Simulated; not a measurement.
**Single-point calculation of C4H12HfO4**

- system: C4H12HfO4 (Hf(OMe)4), multiplicity 3
- method: UKS PBE0-D4/def2-TZVP

The geometry comes from this level: PBE-D4/def2-SVP.

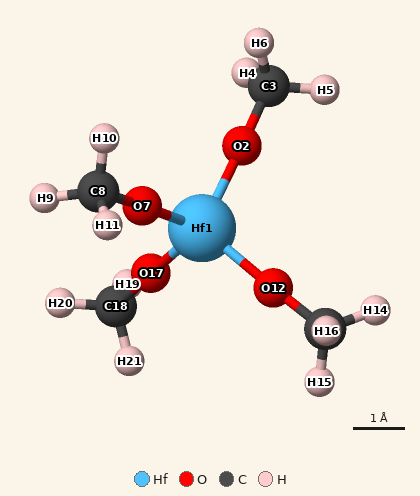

*The structure as given in the input (ball-and-stick view, seen at a tilt; atoms are numbered from 1 in the order of the input). Sticks mark near contacts.*

Bond lengths as drawn: C–H 1.11 to 1.12 Å, C–O 1.39 Å and Hf–O 1.95 Å.

**Summary**

```tsv
quantity	value
outcome	converged
total energy	−13829.1636 eV
mean-field energy	−13828.8376 eV
dispersion energy	−0.3260 eV
⟨S²⟩	2.011
SCF solution under orbital rotations	stable
HOMO (either spin)	−1.42 eV
LUMO (either spin)	−6.54 eV
hardware	4 threads of Arm Neoverse N1, 23 GiB of memory available, shared host
wall time	4.6 min (CPU time 18 min)
peak memory	1.8 GiB
```

**The input**
```yaml
crystal:
  periodic: [false, false, false]
  atoms:
    - {symbol: Hf, position_ang: [-0.000137, 0.000115, 0.000081]}
    - {symbol: O, position_ang: [0.749159, -0.628870, 1.683737]}
    - {symbol: C, position_ang: [1.307158, -1.103754, 2.865164]}
    - {symbol: H, position_ang: [0.856750, -2.078571, 3.165621]}
    - {symbol: H, position_ang: [1.148258, -0.388814, 3.705884]}
    - {symbol: H, position_ang: [2.406388, -1.260665, 2.762745]}
    - {symbol: O, position_ang: [1.322918, -0.200836, -1.414487]}
    - {symbol: C, position_ang: [2.238163, -0.349978, -2.450234]}
    - {symbol: H, position_ang: [1.950431, -1.184475, -3.131579]}
    - {symbol: H, position_ang: [3.259246, -0.572469, -2.061532]}
    - {symbol: H, position_ang: [2.309734, 0.576008, -3.067342]}
    - {symbol: O, position_ang: [-0.490046, 1.877159, 0.168497]}
    - {symbol: C, position_ang: [-0.811084, 3.221658, 0.316501]}
    - {symbol: H, position_ang: [-0.773220, 3.534538, 1.386117]}
    - {symbol: H, position_ang: [-1.838393, 3.437978, -0.059065]}
    - {symbol: H, position_ang: [-0.104446, 3.873931, -0.247958]}
    - {symbol: O, position_ang: [-1.582383, -1.047114, -0.437511]}
    - {symbol: C, position_ang: [-2.734156, -1.767969, -0.731479]}
    - {symbol: H, position_ang: [-3.068813, -2.375266, 0.141784]}
    - {symbol: H, position_ang: [-2.568864, -2.469019, -1.582618]}
    - {symbol: H, position_ang: [-3.576642, -1.093606, -1.012315]}
basis:
  gaussian: {orbitals: def2-TZVP}
magnetization: {spin_polarized: true, initial_magnetization: 2}
hamiltonian: {xc: pbe0, dispersion: d4}
scf: {omitted_lower_state_checks: [starts]}
output: {orbitals: {seedname: orbitals}}
```

Command:
```bash
dft run in.yaml --threads 4 --pin off --events-out ev --progress --plain --max-ram 4787MiB
```

**Log**
```
Functional definition: PBE0
  name "PBE0"
  cite "Adamo & Barone, J. Chem. Phys. 110, 6158 (1999) doi:10.1063/1.478522"
  cite "Perdew, Burke & Ernzerhof, Phys. Rev. Lett. 77, 3865 (1996) doi:10.1103/PhysRevLett.77.3865"
  parent pbe
  parameter a = 0.25
  parameter kappa = 0.804
  parameter beta = 0.06672455060314922
  exchange = (1 - a)*pbe_x(kappa = kappa, mu = beta*pi^2/3) + a*exact_x
  correlation = pbe_c(beta = beta)
these checks for a lower state are left out or cut short: starts
2245 factors; their error is unknown
mean field evaluation 1: about -13809.6324 eV, gradient 7.0e1 eV
mean field evaluation 2: about -13759.3193 eV, gradient 1.3e2 eV
mean field evaluation 4: about -13825.2154 eV, gradient 2.9e1 eV
mean field evaluation 8: about -13828.8222 eV, gradient 7.4e-1 eV
mean field evaluation 16: about -13828.8371 eV, gradient 3.9e-2 eV
mean field evaluation 32: about -13828.8375 eV, gradient 4.8e-5 eV
mean field -13828.83753335 eV, -508.2004058280 hartree, gradient 5.3e-6 eV, S^2 2.010851; 0 other end points of the search recorded, 0 dependent functions left out
reference -13828.83760526 eV, -508.2004084705 hartree; 41, 39 occupied and 319, 321 virtual orbitals, 2245 factors
Total energy: -13829.16361450 eV, -508.2123890891 hartree
Checks for a lower state left out: starts
```

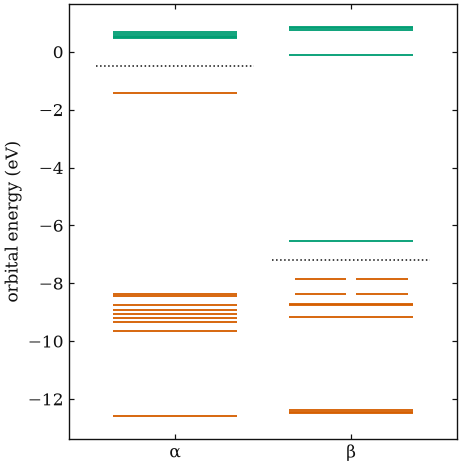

*Orbital energies near the frontier for α and β spins; the dotted line parts filled from empty levels, and levels within 0.02 eV of each other stand side by side.*

α: highest filled −1.42 eV, lowest empty 0.47 eV, 1.89 eV apart; β: highest filled −7.84 eV, lowest empty −6.54 eV, 1.30 eV apart.
